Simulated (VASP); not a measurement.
# Electron bands of SiC, by element

Moissanite (SiC), hexagonal, space group P6₃mc (No. 186), a = 3.076 Å and c = 5.048 Å. A PBE calculation by VASP (a plane-wave cutoff of 460 eV and 8 × 8 × 4 k-points). The size of the dots shows how much of each state lies on each element, as shares of the weight projected on atoms.

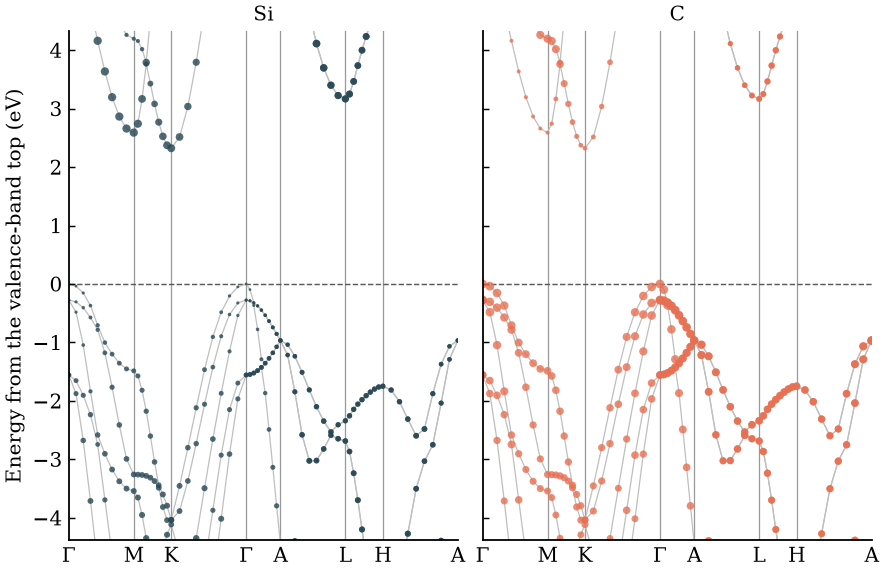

At the valence-band top, at Γ, 91 % of the weight lies on C and 9 % on Si. At the conduction-band bottom, at K, 75 % of the weight lies on Si and 25 % on C. On the lines shown, the highest filled state is at Γ, the lowest empty one at K. That makes an indirect gap of 2.32 eV. Vertical transitions start at 4.08 eV, at M. Gaps from PBE tend to fall short of measured ones, often by a third or more.

The run (VASP, SCF and bands, PBE, SiC, 4 atoms, k-mesh 8×8×4, cutoff 460 eV) took 27 s on 8 MPI ranks of AMD EPYC 7R43 (Zen 3), shared host.
